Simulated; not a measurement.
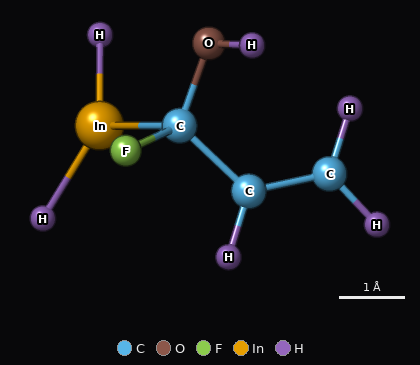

**Figure 1.** The structure as given in the input (ball-and-stick view, seen at a tilt). Sticks mark near contacts. Bond lengths as drawn: C–C 1.33 to 1.48 Å, C–F 1.41 Å, C–H 1.08 to 1.09 Å, C–In 2.22 Å, C–O 1.37 Å, H–In 1.72 Å and H–O 0.97 Å.

Molecular dynamics of C$_{3}$H$_{6}$FInO (part 1 of 3)

The run: molecular dynamics of C$_{3}$H$_{6}$FInO, SMILES C=C[C](O)(F)[InH2]. Method and program: UKS r2SCAN-d3bj/def2-SVP.

The geometry comes from this level: PBE0-D4/def2-TZVP.

## Input file
```yaml
crystal:
  periodic: [false, false, false]
  atoms:
    - {symbol: C, position_ang: [1.225450, -1.275971, 0.668294]}
    - {symbol: C, position_ang: [0.588815, -0.123286, 0.857876]}
    - {symbol: C, position_ang: [0.072120, 0.732245, -0.235534]}
    - {symbol: O, position_ang: [0.719359, 0.565519, -1.436285]}
    - {symbol: F, position_ang: [0.209684, 2.072906, 0.179535]}
    - {symbol: In, position_ang: [-2.091938, 0.356972, -0.539159]}
    - {symbol: H, position_ang: [1.423721, -1.655178, -0.328582]}
    - {symbol: H, position_ang: [1.552077, -1.881000, 1.504891]}
    - {symbol: H, position_ang: [0.373739, 0.233916, 1.861126]}
    - {symbol: H, position_ang: [1.674491, 0.565486, -1.272226]}
    - {symbol: H, position_ang: [-2.602737, -0.331297, -2.030743]}
    - {symbol: H, position_ang: [-3.144791, 0.739697, 0.770806]}
basis:
  gaussian: {orbitals: def2-SVP}
magnetization: {spin_polarized: true, initial_magnetization: 0}
hamiltonian: {xc: {name: r2SCAN}, dispersion: d3bj}
md: {timestep: 0.5 fs, n_steps: 50, ensemble: nvt_langevin, temperature: 1000, initial_velocities: maxwell_boltzmann, friction: 0.01, seed: 508}
```

Launched with:
```bash
dft run in.yaml --threads 4 --pin off --events-out ev --progress --plain --max-ram 10444MiB
```

## Output
```
Warning: the engine holds no damping parameters fitted to this dispersion correction and functional, so the run takes those fitted to r2scan beside the three-body term, which d3bj leaves out (hamiltonian.dispersion, under Limitations)
Functional definition: r2SCAN
  name "r2SCAN"
  cite "Furness, Kaplan, Ning, Perdew & Sun, J. Phys. Chem. Lett. 11, 8208 (2020) doi:10.1021/acs.jpclett.0c02405"
  cite "Furness, Kaplan, Ning, Perdew & Sun, J. Phys. Chem. Lett. 11, 9248 (2020) doi:10.1021/acs.jpclett.0c03077"
  parent r2scan
  parameter k0 = 0.174
  parameter k1 = 0.065
  parameter a1 = 4.9479
  exchange = r2scan_x(k0 = k0, k1 = k1, a1 = a1)
  correlation = r2scan_c
1429 factors; their error is unknown
mean field evaluation 1: about -13128.2954 eV, gradient 4.1e1 eV
mean field evaluation 2: about -13101.6499 eV, gradient 7.4e1 eV
mean field evaluation 4: about -13136.1310 eV, gradient 6.8e0 eV
mean field evaluation 8: about -13136.3221 eV, gradient 3.1e-1 eV
mean field evaluation 16: about -13136.2604 eV, gradient 9.0e-4 eV
mean field -13136.26035418 eV, -482.7486639392 hartree, gradient 2.9e-5 eV, S^2 0.000000; 0 other end points of the search recorded, 0 dependent functions left out
the calculation of the forces begins
reference -13136.26037391 eV, -482.7486646639 hartree; 31, 31 occupied and 95, 95 virtual orbitals, 1429 factors
md step     0: t =     0.00 fs  T =   916.7 K  F+E_penalty+E_count = -13136.33472356 eV  E_kin = 1.421860 eV  (36 SCF iters)
these checks for a lower state are left out or cut short: starts, cluster_reference, orbital_swaps, neighbouring_geometries, increment
1429 factors; their error is unknown
mean field -13136.19012656 eV, -482.7460831217 hartree, gradient 1.3e-5 eV, S^2 0.000000; 0 other end points of the search recorded, 0 dependent functions left out
the calculation of the forces begins
reference -13136.19014632 eV, -482.7460838479 hartree; 31, 31 occupied and 95, 95 virtual orbitals, 1429 factors
md step     1: t =     0.50 fs  T =   865.8 K  F+E_penalty+E_count = -13136.26463159 eV  E_kin = 1.342882 eV  (37 SCF iters)
[... from here on the SCF iterations and repeated set-up lines of each step are left out, up to the last step ...]
md step     2: t =     1.00 fs  T =   791.8 K  F+E_penalty+E_count = -13136.11787098 eV  E_kin = 1.228225 eV  (37 SCF iters)
md step     3: t =     1.50 fs  T =   717.2 K  F+E_penalty+E_count = -13135.94596179 eV  E_kin = 1.112507 eV  (38 SCF iters)
md step     4: t =     2.00 fs  T =   718.6 K  F+E_penalty+E_count = -13135.80130182 eV  E_kin = 1.114697 eV  (36 SCF iters)
md step     5: t =     2.50 fs  T =   663.6 K  F+E_penalty+E_count = -13135.71715599 eV  E_kin = 1.029322 eV  (37 SCF iters)
md step     6: t =     3.00 fs  T =   671.0 K  F+E_penalty+E_count = -13135.68525593 eV  E_kin = 1.040813 eV  (37 SCF iters)
md step     7: t =     3.50 fs  T =   637.9 K  F+E_penalty+E_count = -13135.66276326 eV  E_kin = 0.989533 eV  (37 SCF iters)
md step     8: t =     4.00 fs  T =   641.8 K  F+E_penalty+E_count = -13135.61705937 eV  E_kin = 0.995560 eV  (37 SCF iters)
md step     9: t =     4.50 fs  T =   617.4 K  F+E_penalty+E_count = -13135.54046567 eV  E_kin = 0.957697 eV  (38 SCF iters)
md step    10: t =     5.00 fs  T =   557.6 K  F+E_penalty+E_count = -13135.45548559 eV  E_kin = 0.864850 eV  (37 SCF iters)
md step    11: t =     5.50 fs  T =   577.5 K  F+E_penalty+E_count = -13135.38470353 eV  E_kin = 0.895729 eV  (38 SCF iters)
md step    12: t =     6.00 fs  T =   575.2 K  F+E_penalty+E_count = -13135.32616006 eV  E_kin = 0.892212 eV  (38 SCF iters)
md step    13: t =     6.50 fs  T =   553.7 K  F+E_penalty+E_count = -13135.28749784 eV  E_kin = 0.858886 eV  (38 SCF iters)
md step    14: t =     7.00 fs  T =   565.7 K  F+E_penalty+E_count = -13135.28692464 eV  E_kin = 0.877416 eV  (38 SCF iters)
md step    15: t =     7.50 fs  T =   569.6 K  F+E_penalty+E_count = -13135.32523829 eV  E_kin = 0.883455 eV  (39 SCF iters)
md step    16: t =     8.00 fs  T =   606.9 K  F+E_penalty+E_count = -13135.39273077 eV  E_kin = 0.941339 eV  (38 SCF iters)
md step    17: t =     8.50 fs  T =   682.8 K  F+E_penalty+E_count = -13135.47847204 eV  E_kin = 1.059176 eV  (38 SCF iters)
md step    18: t =     9.00 fs  T =   736.5 K  F+E_penalty+E_count = -13135.54822840 eV  E_kin = 1.142434 eV  (38 SCF iters)
md step    19: t =     9.50 fs  T =   722.7 K  F+E_penalty+E_count = -13135.55879560 eV  E_kin = 1.120961 eV  (47 SCF iters)
md step    20: t =    10.00 fs  T =   689.8 K  F+E_penalty+E_count = -13135.48889799 eV  E_kin = 1.069930 eV  (39 SCF iters)
md step    21: t =    10.50 fs  T =   567.6 K  F+E_penalty+E_count = -13135.34630239 eV  E_kin = 0.880440 eV  (39 SCF iters)
md step    22: t =    11.00 fs  T =   470.9 K  F+E_penalty+E_count = -13135.18603075 eV  E_kin = 0.730347 eV  (39 SCF iters)
md step    23: t =    11.50 fs  T =   434.8 K  F+E_penalty+E_count = -13135.09886318 eV  E_kin = 0.674458 eV  (39 SCF iters)
md step    24: t =    12.00 fs  T =   454.1 K  F+E_penalty+E_count = -13135.12139607 eV  E_kin = 0.704432 eV  (39 SCF iters)
md step    25: t =    12.50 fs  T =   535.2 K  F+E_penalty+E_count = -13135.22723522 eV  E_kin = 0.830192 eV  (39 SCF iters)
md step    26: t =    13.00 fs  T =   629.2 K  F+E_penalty+E_count = -13135.34911196 eV  E_kin = 0.975910 eV  (40 SCF iters)
md step    27: t =    13.50 fs  T =   657.9 K  F+E_penalty+E_count = -13135.43165011 eV  E_kin = 1.020536 eV  (39 SCF iters)
md step    28: t =    14.00 fs  T =   675.8 K  F+E_penalty+E_count = -13135.46379288 eV  E_kin = 1.048292 eV  (39 SCF iters)
md step    29: t =    14.50 fs  T =   642.1 K  F+E_penalty+E_count = -13135.45889315 eV  E_kin = 0.995993 eV  (40 SCF iters)
md step    30: t =    15.00 fs  T =   653.1 K  F+E_penalty+E_count = -13135.44368731 eV  E_kin = 1.013006 eV  (38 SCF iters)
md step    31: t =    15.50 fs  T =   683.8 K  F+E_penalty+E_count = -13135.43088389 eV  E_kin = 1.060683 eV  (38 SCF iters)
md step    32: t =    16.00 fs  T =   668.5 K  F+E_penalty+E_count = -13135.43441662 eV  E_kin = 1.036962 eV  (37 SCF iters)
md step    33: t =    16.50 fs  T =   666.6 K  F+E_penalty+E_count = -13135.47356841 eV  E_kin = 1.033954 eV  (39 SCF iters)
md step    34: t =    17.00 fs  T =   730.6 K  F+E_penalty+E_count = -13135.54817073 eV  E_kin = 1.133212 eV  (38 SCF iters)
md step    35: t =    17.50 fs  T =   803.7 K  F+E_penalty+E_count = -13135.65422013 eV  E_kin = 1.246665 eV  (38 SCF iters)
md step    36: t =    18.00 fs  T =   964.3 K  F+E_penalty+E_count = -13135.77434939 eV  E_kin = 1.495692 eV  (38 SCF iters)
md step    37: t =    18.50 fs  T =   977.7 K  F+E_penalty+E_count = -13135.86862974 eV  E_kin = 1.516481 eV  (38 SCF iters)
md step    38: t =    19.00 fs  T =   995.9 K  F+E_penalty+E_count = -13135.91324624 eV  E_kin = 1.544830 eV  (38 SCF iters)
md step    39: t =    19.50 fs  T =   984.7 K  F+E_penalty+E_count = -13135.89964661 eV  E_kin = 1.527364 eV  (37 SCF iters)
md step    40: t =    20.00 fs  T =   968.5 K  F+E_penalty+E_count = -13135.83961384 eV  E_kin = 1.502324 eV  (37 SCF iters)
md step    41: t =    20.50 fs  T =   918.6 K  F+E_penalty+E_count = -13135.76314818 eV  E_kin = 1.424915 eV  (37 SCF iters)
md step    42: t =    21.00 fs  T =   862.9 K  F+E_penalty+E_count = -13135.69845199 eV  E_kin = 1.338484 eV  (37 SCF iters)
md step    43: t =    21.50 fs  T =   838.4 K  F+E_penalty+E_count = -13135.64373690 eV  E_kin = 1.300441 eV  (38 SCF iters)
md step    44: t =    22.00 fs  T =   782.6 K  F+E_penalty+E_count = -13135.58128668 eV  E_kin = 1.213965 eV  (47 SCF iters)
md step    45: t =    22.50 fs  T =   756.1 K  F+E_penalty+E_count = -13135.51181438 eV  E_kin = 1.172807 eV  (38 SCF iters)
md step    46: t =    23.00 fs  T =   762.5 K  F+E_penalty+E_count = -13135.45069844 eV  E_kin = 1.182674 eV  (38 SCF iters)
md step    47: t =    23.50 fs  T =   742.4 K  F+E_penalty+E_count = -13135.40586316 eV  E_kin = 1.151604 eV  (38 SCF iters)
md step    48: t =    24.00 fs  T =   747.0 K  F+E_penalty+E_count = -13135.37810396 eV  E_kin = 1.158650 eV  (38 SCF iters)
md step    49: t =    24.50 fs  T =   777.7 K  F+E_penalty+E_count = -13135.36126847 eV  E_kin = 1.206300 eV  (39 SCF iters)
these checks for a lower state are left out or cut short: starts, cluster_reference, orbital_swaps, neighbouring_geometries, increment
1429 factors; their error is unknown
mean field evaluation 416: about -13135.2777 eV, gradient 2.0e-1 eV
mean field -13135.27791064 eV, -482.7125598050 hartree, gradient 1.4e-5 eV, S^2 0.000000; 0 other end points of the search recorded, 0 dependent functions left out
the calculation of the forces begins
reference -13135.27793089 eV, -482.7125605491 hartree; 31, 31 occupied and 95, 95 virtual orbitals, 1429 factors
1429 factors; their error is unknown
mean field -13135.27791064 eV, -482.7125598050 hartree, gradient 1.7e-5 eV, S^2 0.000000; 2 other end points of the search recorded, 0 dependent functions left out
the calculation of the forces begins
reference -13135.27793089 eV, -482.7125605491 hartree; 31, 31 occupied and 95, 95 virtual orbitals, 1429 factors
md step    50: t =    25.00 fs  T =   782.6 K  F+E_penalty+E_count = -13135.35115013 eV  E_kin = 1.213974 eV  (49 SCF iters)
```

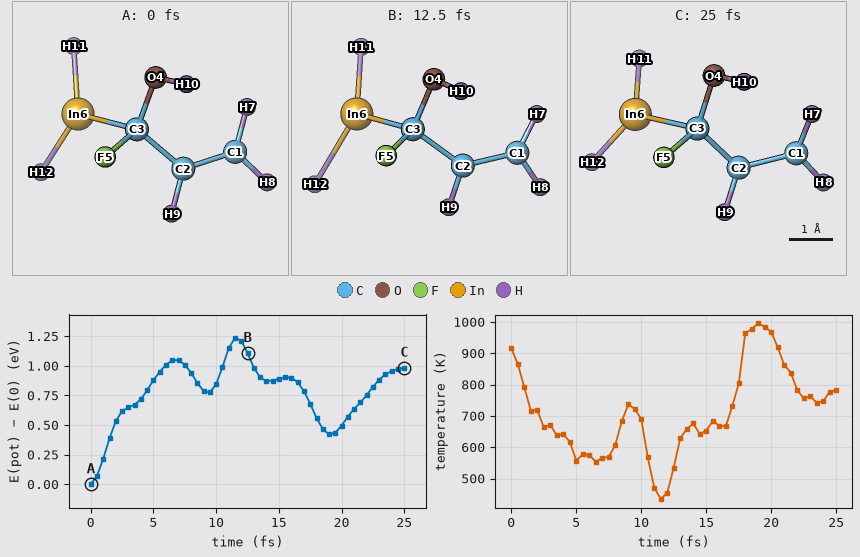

**Figure 2.** Frames of the molecular dynamics (ball-and-stick, seen at a tilt) above the curves, on which the letters mark them. The trajectory kept here has 51 frames over 25 fs. The temperature starts at 917 K, ranges from 435 to 996 K and averages 777 K over the second half. The potential energy ends 0.984 eV above its first value. After an unweighted best fit of the last frame on the first, the root-mean-square displacement is 0.29 Å, and H7 has moved furthest (0.57 Å).

```
Total energy: -13135.35117038 eV, -482.7152520508 hartree
Atom 0 at     1.270335    -1.398627     0.657372 Å, force    -0.969687     2.964930    -1.212406 eV/Å
Atom 1 at     0.399219    -0.320709     0.833531 Å, force     2.998794    -1.127610    -0.474862 eV/Å
Atom 2 at     0.153885     0.660207    -0.227550 Å, force    -0.496575     1.879865    -1.137282 eV/Å
Atom 3 at     0.823128     0.599771    -1.453920 Å, force     2.746533    -0.047930     1.628499 eV/Å
Atom 4 at     0.306006     2.037926     0.275534 Å, force    -0.171502    -1.575045    -0.165140 eV/Å
Atom 5 at    -2.100899     0.362002    -0.575080 Å, force     1.764545    -0.745405    -1.197000 eV/Å
Atom 6 at     1.951367    -1.363989    -0.257021 Å, force    -1.159689    -0.720081     0.940764 eV/Å
Atom 7 at     1.354187    -2.113489     1.443467 Å, force     0.484643    -0.771071     0.601989 eV/Å
Atom 8 at     0.087606    -0.014421     1.835496 Å, force    -0.720254    -0.334494     0.021860 eV/Å
Atom 9 at     1.884183     0.704932    -1.293080 Å, force    -3.373666    -0.323038    -0.241277 eV/Å
Atom 10 at    -2.777773    -0.671429    -1.772814 Å, force     0.211992    -0.127899    -0.366044 eV/Å
Atom 11 at    -3.209964     0.844434     0.460705 Å, force    -1.315132     0.927780     1.600899 eV/Å
Dipole moment:     0.207270    -0.206575     0.138698 e Å
```

## Trajectory as extended XYZ (Å, eV, eV/Å), 38 of the 51 frames kept, from step=0 to step=50
```
12
Properties=species:S:1:pos:R:3:forces:R:3 step=0 time_fs=0.0 energy=-13136.33472 temperature=916.7
C     1.2254   -1.2760    0.6683    0.2023  -0.3637  -0.0343
C     0.5888   -0.1233    0.8579   -0.2544   0.3885  -0.0844
C     0.0721    0.7322   -0.2355    0.1314   0.0655  -0.0426
O     0.7194    0.5655   -1.4363   -0.2828  -0.1216  -0.2750
F     0.2097    2.0729    0.1795   -0.0668   0.2088   0.0805
In   -2.0919    0.3570   -0.5392   -0.0088   0.0078  -0.0092
H     1.4237   -1.6552   -0.3286    0.0678  -0.1096  -0.3638
H     1.5521   -1.8810    1.5049    0.1182  -0.2215   0.2886
H     0.3737    0.2339    1.8611   -0.0818   0.1367   0.3506
H     1.6745    0.5655   -1.2722    0.2651   0.0206   0.1016
H    -2.6027   -0.3313   -2.0307   -0.0304  -0.0378  -0.0836
H    -3.1448    0.7397    0.7708   -0.0598   0.0261   0.0717
12
Properties=species:S:1:pos:R:3:forces:R:3 step=1 time_fs=0.5 energy=-13136.26463 temperature=865.8
C     1.2297   -1.2823    0.6673   -0.3395   0.5463   1.0743
C     0.5885   -0.1216    0.8545   -0.0730  -0.1803  -0.2979
C     0.0677    0.7359   -0.2331    0.1681  -0.1035  -0.1300
O     0.7204    0.5658   -1.4326   -1.4770  -0.1199  -0.5052
F     0.2122    2.0694    0.1788   -0.0721   0.4042   0.1413
In   -2.0920    0.3579   -0.5396    0.2740  -0.0779  -0.2614
H     1.4104   -1.6584   -0.3019    0.3442  -0.5412  -1.4227
H     1.5387   -1.8750    1.5182    0.1522  -0.2748   0.2677
H     0.3553    0.2147    1.8531   -0.0848   0.2675   0.6052
H     1.6498    0.5677   -1.2592    1.5222   0.0175   0.2712
H    -2.5934   -0.3389   -2.0189   -0.0502  -0.0816  -0.1925
H    -3.1219    0.7315    0.7406   -0.3641   0.1438   0.4500
12
Properties=species:S:1:pos:R:3:forces:R:3 step=3 time_fs=1.5 energy=-13135.94596 temperature=717.2
C     1.2397   -1.2959    0.6677   -1.2739   2.2628   2.9654
C     0.5883   -0.1189    0.8469    0.2421  -1.1950  -0.5864
C     0.0588    0.7434   -0.2285    0.2846  -0.4729  -0.3404
O     0.7218    0.5663   -1.4255   -3.2446  -0.1126  -0.9416
F     0.2178    2.0628    0.1776   -0.0810   0.7982   0.2718
In   -2.0920    0.3596   -0.5408    0.9398  -0.2968  -0.9286
H     1.3899   -1.6677   -0.2633    0.7749  -1.3361  -3.2342
H     1.5163   -1.8637    1.5444    0.2108  -0.3788   0.2214
H     0.3165    0.1802    1.8360   -0.0812   0.4576   1.0295
H     1.6169    0.5707   -1.2305    3.3974   0.0168   0.5839
H    -2.5749   -0.3541   -1.9980   -0.0801  -0.1633  -0.3906
H    -3.0757    0.7149    0.6850   -1.0888   0.4202   1.3496
12
Properties=species:S:1:pos:R:3:forces:R:3 step=4 time_fs=2.0 energy=-13135.80130 temperature=718.6
C     1.2445   -1.3029    0.6695   -1.5907   2.8650   3.3947
C     0.5880   -0.1175    0.8421    0.3366  -1.6301  -0.4862
C     0.0544    0.7468   -0.2271    0.3621  -0.6555  -0.4420
O     0.7222    0.5663   -1.4219   -3.3181  -0.1136  -1.0503
F     0.2210    2.0590    0.1764   -0.0879   1.0131   0.3441
In   -2.0919    0.3604   -0.5414    1.2872  -0.4266  -1.3218
H     1.3813   -1.6783   -0.2535    0.8728  -1.5372  -3.6180
H     1.5066   -1.8606    1.5579    0.2212  -0.3952   0.1686
H     0.2955    0.1639    1.8310   -0.0340   0.4911   1.0427
H     1.6128    0.5724   -1.2143    3.5157   0.0165   0.6025
H    -2.5659   -0.3624   -1.9897   -0.0884  -0.1945  -0.4666
H    -3.0548    0.7072    0.6611   -1.4765   0.5669   1.8322
```

The run behind this (12 atoms in its input) needed 4.8 min (wall time) on 4 threads of Arm Neoverse V2. The host was shared, and the program was a development build.
